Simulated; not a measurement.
## AlInSb2: single-point calculation

System: AlInSb2 (P-4m2, 4 atoms in the cell).
Method: DFT PBEsol, scalar-relativistic, plane waves, PAW, no spin polarisation.

The structure derives from a Materials Project entry. It belongs to a series of runs on one base structure; here: ratio of the length along z to the lengths across it x 1.3, volume and fractional coordinates fixed. Figures and captions count atoms from 1; the log counts them from 0 in places.

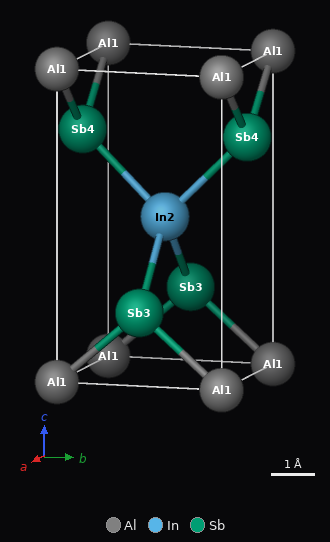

The input geometry (ball-and-stick view of the cell of the calculation, seen slightly off an axis; atoms are numbered from 1 in the order of the input). Near neighbours in the crystal (not all of them lie inside the picture): Al has 4 Sb at 2.70 Å; In has 4 Sb at 2.87 Å; Sb has 2 Al at 2.70 Å and 2 In at 2.87 Å.

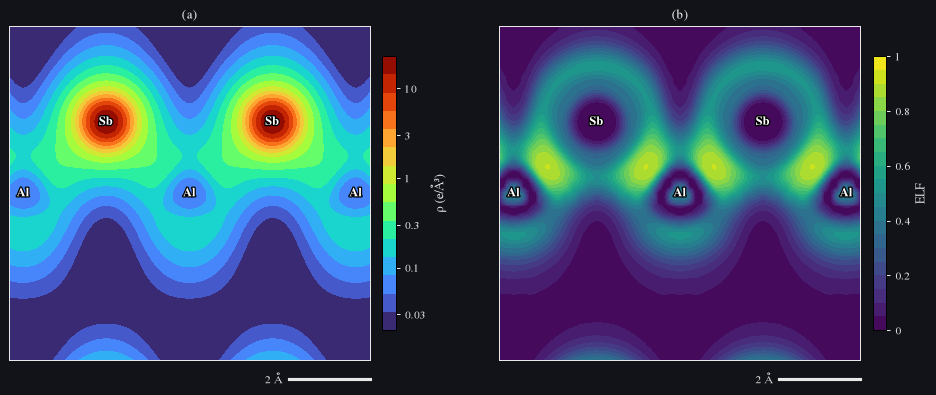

(a) valence electron density; (b) ELF on the (100) plane of the conventional cell. Atoms in the plane: Al and Sb. Away from the nuclei the density in this plane falls to 0.01 e/Å³ at its lowest. The fields are those of the smooth PAW valence density.

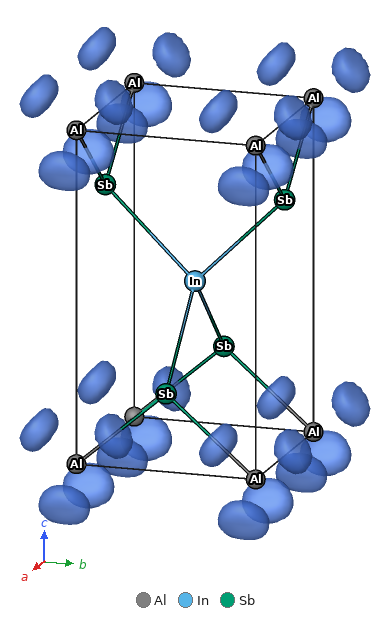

Isosurface of the electron localisation function at 0.8 (blue), seen slightly off an axis. Core shells and regions of very low density are left out. Sticks mark near contacts. The outline is the cell set on symmetry axes. The ELF exceeds this value in four regions between bonded Al–Sb atoms (shared pairs), counted in one cell of 4 atoms. Along the contacts the grid gives the following. In–Sb (2.87 Å): the ELF peaks at about 0.65 between the atoms.

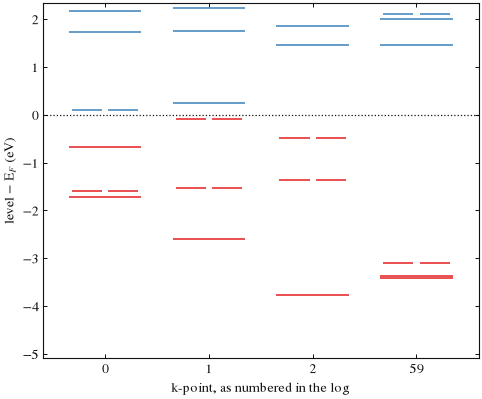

Kohn–Sham levels near the Fermi level (dotted) at the few k-points that the log prints; levels within 0.02 eV of each other stand side by side. The system is metallic on the full mesh.

The input and output of the run follow.

The input:
```yaml
crystal:
  lattice:
    - [4.102600561, 0.0, 0.0]
    - [0.0, 4.102600561, 0.0]
    - [0.0, 0.0, 7.5407457]
  atoms:
    - { symbol: Al, position: [0.0, 0.0, 0.0] }
    - { symbol: In, position: [0.5, 0.5, 0.5] }
    - { symbol: Sb, position: [0.0, 0.5, 0.233493342] }
    - { symbol: Sb, position: [0.5, 0.0, 0.766506658] }
basis:
  ecutwfc: 420
kpoints:
  mp_grid: { grid: [8, 8, 6] }
hamiltonian:
  xc: pbesol
scf:
  occupations: { method: gaussian, width: 0.05 }
output:
  forces: true
  stress: true
  eigenvalues: true
  write_density: true
  write_potential: true
  elf: true
  volumetric_format: npy
```

Command:
```bash
dft run input.yaml --threads 1 --pin off --max-ram 2560MiB --backend cpu --events-out ev --progress --plain --runs-dir out
```

The program's output:
```
Engine: dft, x86_64-unknown-linux-gnu
Pseudopotentials: kind: paw
Pseudopotential: Al, paw, valence charge 3, recommended cutoff 420 eV (normal), Al.paw
Pseudopotential: In, paw, valence charge 13, recommended cutoff 420 eV (normal), In.paw
Pseudopotential: Sb, paw, valence charge 15, recommended cutoff 420 eV (normal), Sb.paw
Functional definition: PBEsol
  exchange = pbesol_x
  correlation = pbesol_c
Crystal: 4 atoms, lattice volume = 126.921 Å³
Basis set: ecut = 420 eV, 2473 PW (Γ), exchange–correlation on 60×60×108 points (8 copies of the dense FFT grid, shifted against one another)
Bands: 28, of which v1, the nominal top of the filled ones, is band 23 counted from 1 (22 counted from 0)
Symmetry: 8 space group operations
Space group: P-4m2 (ITA 115), of the structure as read, at distance tolerance 5.0e-5 Å
k-points: 60 of 384 (time reversal used)
Non-local potential: Al, projectors of the file, l = 0: 2, l = 1: 2, l = 2: 1
Non-local potential: In, projectors of the file, l = 0: 2, l = 1: 2, l = 2: 2, l = 3: 2
Non-local potential: Sb, projectors of the file, l = 0: 2, l = 1: 2, l = 2: 2, l = 3: 2
PAW form: soft (Blöchl's): semilocal exchange-correlation on the pseudo side does not see the compensation charge
PAW frozen core: Al, regenerated for the run's functional, and the local potential with it (the file was generated under x = pbe(κ = 0.804, μ = 0.2195149727645171), c = pbe(β = 0.06672455060314922))
PAW frozen core: In, regenerated for the run's functional, and the local potential with it (the file was generated under x = pbe(κ = 0.804, μ = 0.2195149727645171), c = pbe(β = 0.06672455060314922))
PAW frozen core: Sb, regenerated for the run's functional, and the local potential with it (the file was generated under x = pbe(κ = 0.804, μ = 0.2195149727645171), c = pbe(β = 0.06672455060314922))
PAW one-centre angular grid: Al, 110 points (default); XC on 64 Gauss nodes
PAW one-centre angular grid: In, 590 points (default); XC on 64 Gauss nodes
PAW one-centre angular grid: Sb, 590 points (default); XC on 64 Gauss nodes
Initial density: superposition of atomic densities (neutral atoms: chi_scale 0, normalization atom), corrected by the library's trained network
Initial wavefunctions: pseudopotential atomic-orbital guess
Functional: x = pbesol(κ = 0.804, μ = 0.12345679012345678), c = pbesol(β = 0.046)
SCF iter   1: F=—  HF=-18865.736231 eV  |F-HF|=—  |Δ(HF+E_count)|=         —  Δρ=2.58e-3  dr2=6.77e-3  ethr=1.77e-3  ⟨swp⟩=7.1  Hψ=7840  notcnv=0
preconditioner: auto → LDOS  [metal: Δε(μ)=0.011 eV  Ē_g=11.012 eV  σ=0.050 eV  W_gap=0.13  n_scr=28 (ndim 8)  ℏωp=16.8 eV  f_vac=0.023  D(μ)=1.57/eV (n_scr^D=2)  β→1.0]
SCF iter   2: F=—  HF=-18865.732130 eV  |F-HF|=—  |Δ(HF+E_count)|=   4.10e-3  Δρ=1.19e-3  dr2=1.63e-3  ethr=1.47e-5  ⟨swp⟩=2.0  Hψ=3793  notcnv=0  defer=45
SCF iter   3: F=—  HF=-18865.731397 eV  |F-HF|=—  |Δ(HF+E_count)|=   7.33e-4  Δρ=3.39e-4  dr2=1.04e-4  ethr=3.54e-6  ⟨swp⟩=2.0  Hψ=3016  notcnv=0  defer=45
SCF iter   4: F=—  HF=-18865.731363 eV  |F-HF|=—  |Δ(HF+E_count)|=   3.43e-5  Δρ=5.16e-5  dr2=8.15e-6  ethr=2.27e-7  ⟨swp⟩=2.0  Hψ=2413  notcnv=0  defer=45
SCF iter   5: F=—  HF=-18865.731383 eV  |F-HF|=—  |Δ(HF+E_count)|=   2.02e-5  Δρ=1.48e-5  dr2=2.69e-7  ethr=1.77e-8  ⟨swp⟩=2.2  Hψ=2030  notcnv=0  defer=45
SCF iter   6: F=-18865.731383 eV  HF=-18865.731383 eV  |F-HF|=3.44e-8  |Δ(HF+E_count)|=   4.68e-8  Δρ=5.40e-6  dr2=5.45e-8  ethr=2.17e-10  ⟨swp⟩=12.8  Hψ=12766  notcnv=0
SCF 1 converged in 6 iterations: F = -18865.731383 eV  dr2 = 5.45e-8
  greatest PAW one-centre occupation: 0.996 electrons in one spin orbital (limit 2), on the Sb atom at site 3 (counted from 0), in its partial waves of l = 2
SCF converged after 6 iterations
Free energy (F): -18865.731383 eV
Harris-Foulkes:  -18865.731383 eV  (|F-HF|=3.44e-8)
Internal energy: -18865.729398 eV  (E = F + TS)
E sigma→0 (E₀):  -18865.730391 eV
Entropy (-TS):   -0.001986 eV (-0.496 meV/atom)
Fermi energy:    7.140950 eV
--- Per-component energies (eV) ---
  E_band       = -474.417546
  E_kinetic    = 679.685768
  E_local      = -5247.531866  (includes V_loc(G=0)·N_el)
  E_nonlocal   = 1108.205544
  E_hartree    = 2301.479589
  E_xc         = -526.115467
  E_vxc        = -320.098029  (∫ρ·V_xc dr)
  E_paw        = -13539.563679  (= ΣΔE_a)
  E_vpaw       = -1297.637391  (= ΣTr[D̂ρ^β])
  E_aug_tail   = 0.000019  (compensation charges beyond the density's cutoff)
  E_ewald      = -3642.808061
  E_core_change = 0.918756  (= ΣΔE_core)
  E_smearing   = -0.001986  (= −TS)
  E_closure    = -0.000000  (closes the sum)
  Σ components = -18865.731383   (vs F -18865.731383, Δ=0.00e0)
--- Forces (eV/Å), atoms counted from 1 ---
  atom   1  Al    -0.00000000     0.00000000     0.00000000
  atom   2  In    -0.00000000     0.00000000     0.00000000
  atom   3  Sb     0.00000000     0.00000000    -0.04694922
  atom   4  Sb     0.00000000     0.00000000     0.04694922
  max |Σ_I F_I| component: 4.16e-17 eV/Å
--- Stress (GPa, compression-positive) ---
        3.073813       0.000000      -0.000000
        0.000000       3.073813       0.000000
       -0.000000       0.000000      -7.593453
  P = ⅓ Tr σ = -0.4819 GPa (-4.819 kbar)
--- Band table (eV; the first three rows and the last of 60) ---
  k-point 0: bands = ["-21.6851", "-21.6851", "-21.6797", "-21.6790", "-21.6688", "-21.6688", "-21.6508", "-21.6501", "-21.6382", "-21.6376", "-7.8713", "-7.7762", "-7.7762", "-7.7540", "-7.7512", "-3.9605", "-2.5754", "0.2391", "5.4220", "5.5354", "5.5354", "6.4633", "7.2419", "7.2419", "8.8636", "9.3114", "9.8368", "9.8368"]
  k-point 1: bands = ["-21.6851", "-21.6851", "-21.6796", "-21.6790", "-21.6688", "-21.6688", "-21.6507", "-21.6501", "-21.6381", "-21.6376", "-7.8715", "-7.7762", "-7.7762", "-7.7540", "-7.7510", "-3.9008", "-2.7362", "0.5217", "4.5373", "5.5994", "5.5994", "7.0462", "7.0462", "7.3798", "8.8997", "9.3657", "10.1558", "10.1558"]
  k-point 2: bands = ["-21.6851", "-21.6851", "-21.6795", "-21.6791", "-21.6688", "-21.6688", "-21.6506", "-21.6503", "-21.6381", "-21.6377", "-7.8717", "-7.7763", "-7.7763", "-7.7540", "-7.7506", "-3.7257", "-3.0800", "1.2235", "3.3614", "5.7766", "5.7766", "6.6587", "6.6587", "8.5962", "9.0014", "9.4813", "9.9662", "10.9181"]
  k-point 59: bands = ["-21.6870", "-21.6865", "-21.6735", "-21.6735", "-21.6725", "-21.6701", "-21.6419", "-21.6419", "-21.6388", "-21.6388", "-7.8362", "-7.8362", "-7.7920", "-7.7545", "-7.7229", "-1.7515", "-1.7515", "1.5849", "1.5989", "3.7230", "3.7711", "4.0360", "4.0360", "8.6073", "9.1452", "9.2500", "9.2500", "9.5177"]
```

Summary:

| quantity | value |
| --- | --- |
| outcome | converged |
| space group (tolerance 0.01 Å) | P-4m2 (115) |
| electrons treated | 46 |
| free energy | −18865.7314 eV |
| Fermi energy | 7.141 eV |
| gap on the k-point mesh | none (metallic) |
| pressure | −0.48 GPa |
| largest force (length of the vector) | 0.047 eV/Å |
| hardware | 1 thread of Intel Xeon @ 2.50GHz (Skylake/Cascade Lake), 192 GiB of memory available, shared host |
| wall time | 35 s |
| peak memory | 0.52 GiB |
